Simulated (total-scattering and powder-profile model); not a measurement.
# How small crystallites broaden the lines of Mg₃Cd

Mg₃Cd, tetragonal, space group I4/mmm (No. 139), with a = 4.476 Å and c = 8.634 Å (computed by DFT). The lines were simulated for Cu Kα₁ and Kα₂ radiation with everything equal but the crystallites: large ones, ones of 100 nm and 8 nm, and ones with a microstrain of 0.4 %. The left panel shows the shape that the simulation gives one line, without its neighbours; the right one shows the widths of all lines. All widths are those of the Kα₁ line alone; the Kα₂ line beside it widens the peak that is measured.

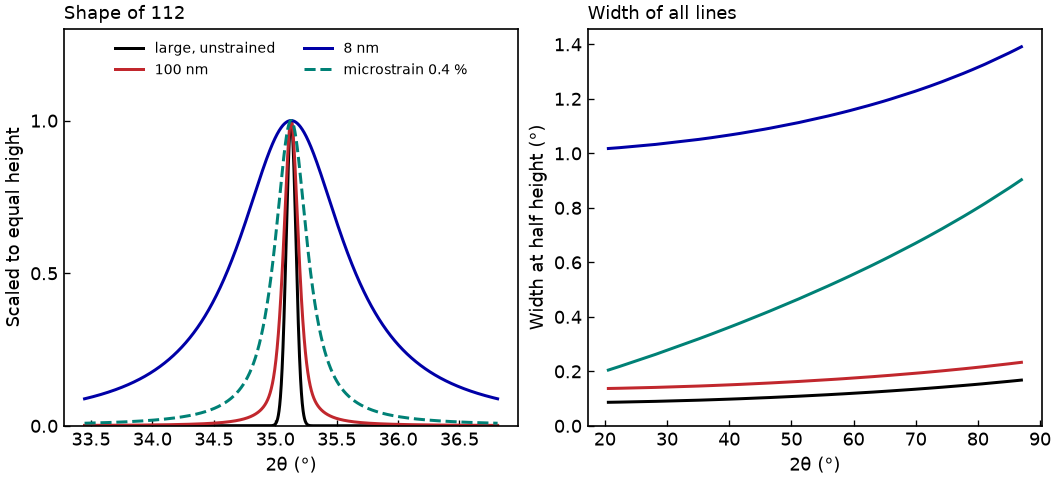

(112) at 35.1° is 0.094° wide for large, unstrained crystallites, which is the instrument's share, and 1.051° for crystallites of 8 nm. Scherrer's formula D = 0.9λ/(β cos θ), with the difference of 0.957° as β, gives 8.7 nm against the 8 nm put in; the two widths don't simply add, since the instrument's part is Gaussian and that of the size Lorentzian. Microstrain, a spread of the lattice constants, broadens lines by 4ε tan θ and so acts most at high angles (0.204° to 0.903° wide over this range at 0.4 %), while the size broadens them by 1/cos θ, nearly evenly at low angles. That difference tells the two apart. The run says nothing on whether this crystal structure is the stable one.
